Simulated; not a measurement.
# Sb on the S site in ZnS: how the atoms around it move

Sb on the S site in ZnS, a crystal with space group F4̄3m: charge state +1, in a supercell of 54 atoms whose total spin moment was set to 2 μB. The atoms were relaxed with r²SCAN.

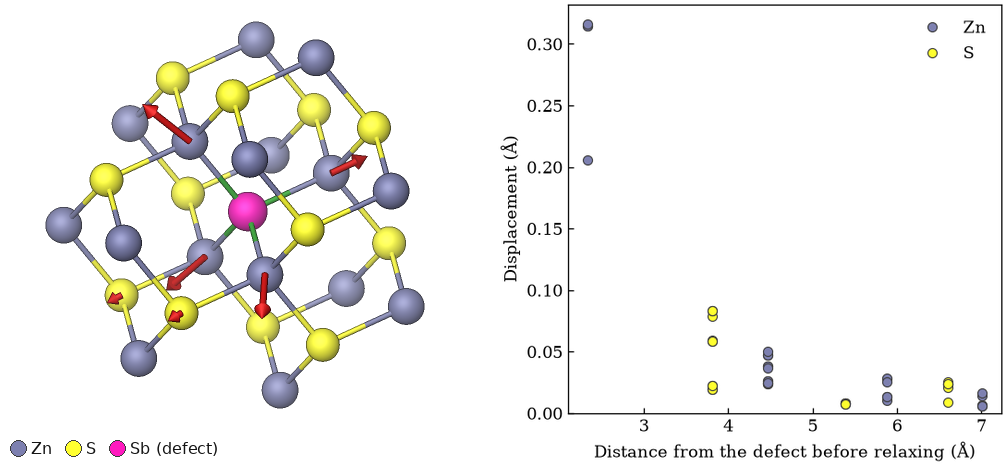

Left: the surroundings of the defect before relaxing, with arrows 5 times as long as the displacements. Right: how far each other atom moves.

The nearest neighbours of the Sb atom are four Zn. Their distance from it grows from 2.33 to 2.62 Å on average. They don't all do so alike: afterwards they lie between 2.51 and 2.66 Å away. The largest displacement of another atom is 0.32 Å; beyond 5.7 Å, half the shortest distance between a defect and its periodic image, no atom moves by more than 0.03 Å.

Measured cost: 6.9 min on 4 threads of Arm Neoverse V2, shared host (relaxation of atoms, r2SCAN, spin-polarised, Zn27SbS26, 54 atoms, charge +1, k-mesh 1×1×1, cutoff 500 eV).
